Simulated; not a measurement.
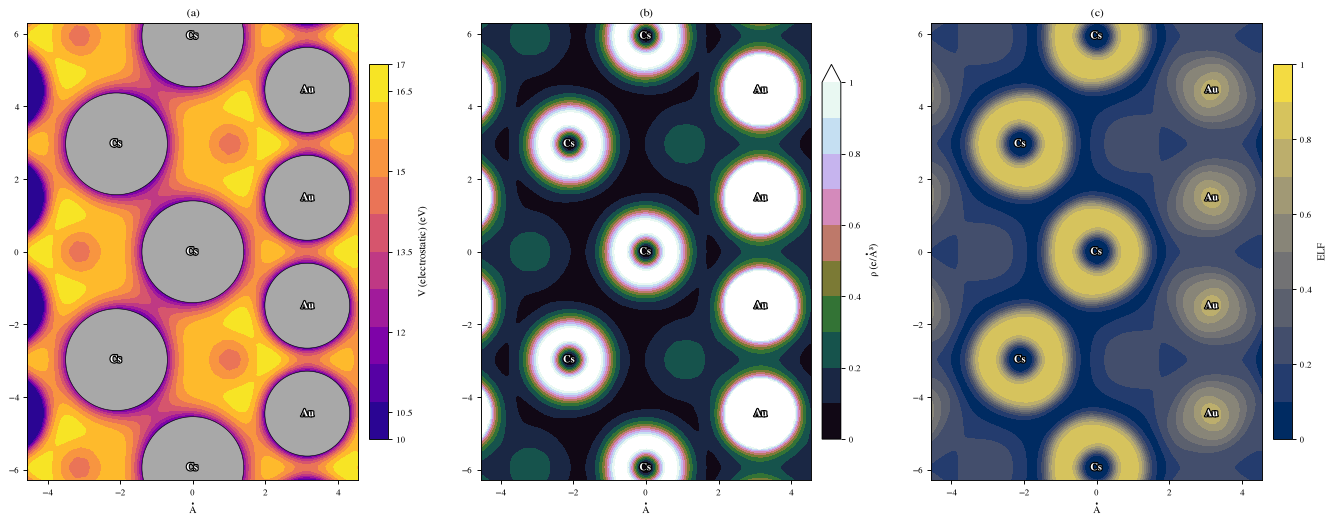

The picture shows: CsAu2. (a) electrostatic potential energy of an electron; (b) valence charge density (pseudo); (c) ELF on the (101) plane of the conventional cell. Grey discs cover the atomic cores in the potential map.

Space group Fd-3m.

These are results of DFT PBEsol, scalar-relativistic, plane waves, PAW, not measurements.

Input

```
crystal:
  lattice:
    - [0.0, 4.3684035264, 4.3684035264]
    - [4.3684035264, 0.0, 4.3684035264]
    - [4.3684035264, 4.3684035264, 0.0]
  atoms:
    - { symbol: Cs, position: [0.5, 0.5, 0.5] }
    - { symbol: Cs, position: [0.75, 0.75, 0.75] }
    - { symbol: Au, position: [0.125, 0.125, 0.125] }
    - { symbol: Au, position: [0.625, 0.125, 0.125] }
    - { symbol: Au, position: [0.125, 0.125, 0.625] }
    - { symbol: Au, position: [0.125, 0.625, 0.125] }
basis:
  ecutwfc: 420
kpoints:
  mp_grid: { grid: [8, 8, 8] }
hamiltonian:
  xc: pbesol
scf:
  occupations: { method: gaussian, width: 0.1 }
output:
  forces: true
  stress: true
  eigenvalues: true
  write_density: true
  write_potential: true
  elf: true
  volumetric_format: npy
relax:
  adjacent_minimum: "off"
  f_tol: 0.01
  max_steps: 60
  cell: { stress_tol: 0.1 }
```

Run with:

```sh
dft run input.yaml --threads 1 --pin off --max-ram 2560MiB --backend cpu --events-out ev --progress --plain --runs-dir out
```

Below, planes, directions and counts refer to the conventional cell (a = 8.40 Å, b = 8.40 Å, c = 8.40 Å, α = 90.00°, β = 90.00°, γ = 90.00°).

The fields are those of the run's last geometry, not of the input's.

> Read the bonding off the picture.

Atoms in the plane: Cs and Au.
Au–Au (2.97 Å): the density is about 0.26 e/Å³ at the midpoint; the ELF is about 0.25 at the midpoint; no shared electron pair shows on this line.
Cs–Au (3.48 Å): ρ at the midpoint is about 0.1 e/Å³; the ELF is about 0.10 at the midpoint (no localised pair shows between them).
Cs–Cs (3.64 Å): ρ at the midpoint is about 0.07 e/Å³; the ELF is about 0.05 at the midpoint; no shared electron pair shows on this line.
Between the atoms the lowest density in this plane is 0.05 e/Å³.
The features right at Cs and Au lie inside the PAW spheres, where the map follows smoothed inner orbitals and isn't to be read closely.
Outside the cores the potential energy rises away from the atoms and is highest about 1.8 Å from the nearest atoms; its zero is arbitrary.

Time and hardware: the PBEsol cell relaxation behind this (6 atoms in its input) took 78 s (wall time) on one thread of Arm Neoverse V1, with a peak memory of 0.52 GiB. The host was shared with other jobs. The program was a development build.
